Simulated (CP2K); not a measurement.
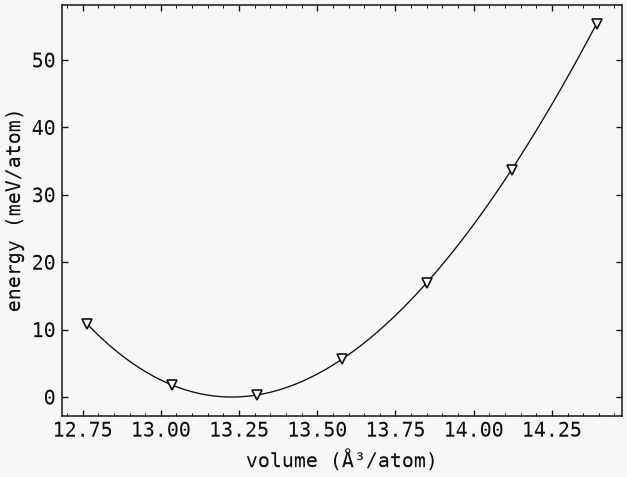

The plot gives the computed energy against volume for Mn₂Ge, space group F-43m (No. 216).

Cell as given: a = 3.862 Å, b = 3.862 Å, c = 3.862 Å, α = 60.00°, β = 60.00°, γ = 60.00°; 3 atoms.

Calculation (CP2K 2026.2): DFT in Gaussian orbitals with a plane-wave density, collinear spins; energies at scaled volumes of the given cell, shape and fractions fixed, counted from the fit's minimum, third-order Birch-Murnaghan fit. Level: PBEsol, collinear spin.

- k mesh: 8×8×8
- occupations: Fermi–Dirac
- smearing width: 0.01 eV
- potentials: GTH PBE with UZH TZVP basis (short range sets on d metals)
- density cutoff: 6803 eV
- program settings: ngrids 4, basis sets Ge TZVP-MOLOPT-PBE-GTH-q4, basis sets Mn TZVP-MOLOPT-SR-GTH-q15, cutoff ry 500 Ry, rel cutoff ry 60 Ry

The numbers behind the figure:

| volume (Å³/atom) | energy (meV/atom) |
| --- | --- |
| 12.76 | 10.88 |
| 13.04 | 1.80 |
| 13.31 | 0.30 |
| 13.58 | 5.59 |
| 13.85 | 16.95 |
| 14.12 | 33.74 |
| 14.39 | 55.39 |

The PBEsol equation of state behind this (3 atoms in its input) took 15 min on one thread of Intel Xeon Platinum 8488C (Sapphire Rapids). The host was shared with other jobs.
